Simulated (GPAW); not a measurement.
# A resonance of the Pd L₃ edge of Pd (Palladium, Fm-3m) against bond length

The cell was scaled uniformly, with the atoms at fixed fractional places, and the Pd L₃ spectrum of atom 1 (12 Pd at 2.75 Å (cuboctahedral, site symmetry m-3m) at V × 1) was computed each time (GPAW, PBE, excited-electron core hole (neutral cell), 8-atom cell with 5.5 Å between holes, 7×7×7 k points, dipole transitions, Gaussian full width 2.25 eV up to 4 eV, rising linearly to 3.5 eV at 25 eV). One of the maxima over 12 eV that can be followed through the series is drawn at random; its energy counts from each run's own zero, the lowest empty level, and is refined by a parabola through three grid points.

| volume | nearest distance R (Å) | maximum (eV) |
| --- | --- | --- |
| V × 0.94 | 2.697 | ? |
| V × 0.97 | 2.725 | 13.11 |
| V × 1 | 2.753 | 12.87 |
| V × 1.03 | 2.780 | 12.66 |
| V × 1.06 | 2.807 | 12.47 |

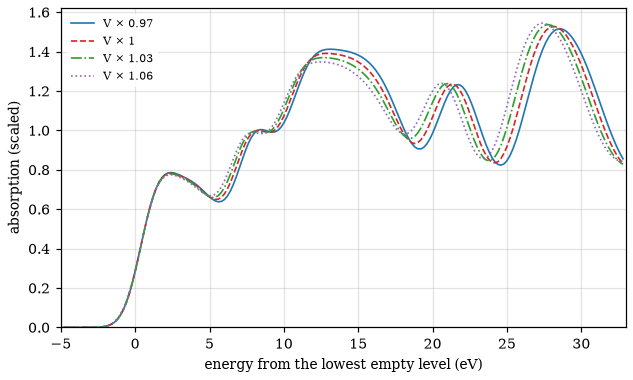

The spectra of the runs whose value is given.

A scattering resonance should follow E = a + b/R². Fit this to the given rows and predict the maximum at V × 0.94.

With x = 1/R²: 0.13467, 0.13194, 0.12939 and 0.12692 Å⁻², mean 0.13073; the mean of E is 12.777 eV. Σ(x − x̄)(E − Ē) = 0.002751 and Σ(x − x̄)² = 3.33e-05, so b = 82.6 eV Å² and a = 12.777 − 82.6 × 0.13073 = 1.98 eV. The line passes the given rows within 0.01 eV. At R = 2.697 Å, x = 0.13748 and E = 13.34 eV. The run gives 13.40 eV: the extrapolation misses by -0.06 eV, against a total move of 0.93 eV over the series. The offset a shouldn't be read as the rule's energy origin: the zero itself moves with volume. Over so small a range of R any smooth trend fits this form. Only the L₃ part is meant: spin–orbit coupling of the core level isn't computed and the L₂ copy isn't added. The script folds with a Gaussian, whereas the core hole's own line is a Lorentzian, so the onset is too steep and the first peak too high.

Wall times in the study that this comes from, which may hold more runs than are used here (GPAW, PBE, Pd, cutoff 430 eV), all on 4 MPI ranks of Arm Neoverse V1, shared host:

| run | atoms | k-mesh | spectrum's k-mesh | empty bands | core hole | wall time |
| --- | --- | --- | --- | --- | --- | --- |
| SCF | 1 | 11×11×11 | – | – | – | 7.7 s |
| core-level spectrum | 8 | 5×5×5 | 7×7×7 | 113 | XCH | 83 s |
| core-level spectrum | 8 | 5×5×5 | 7×7×7 | 109 | XCH | 80 s |
| core-level spectrum | 8 | 5×5×5 | 7×7×7 | 111 | XCH | 82 s |
| core-level spectrum | 8 | 5×5×5 | 7×7×7 | 115 | XCH | 85 s |
| core-level spectrum | 8 | 5×5×5 | 7×7×7 | 117 | XCH | 87 s |

[Hosts, paths, dates, database ids (printed as entryN), source tags and the programs' standing remarks are cut or masked in the printed files.]

[Lists of maxima count a maximum above −3 eV only where it reaches 4 % of the highest in the window and stands out from its surroundings by 2 % of it (1.5 % where it reaches 55 %); shoulders and weaker maxima are passed over, and of the rest the first, up to two pre-edge ones and the few strongest are named.]
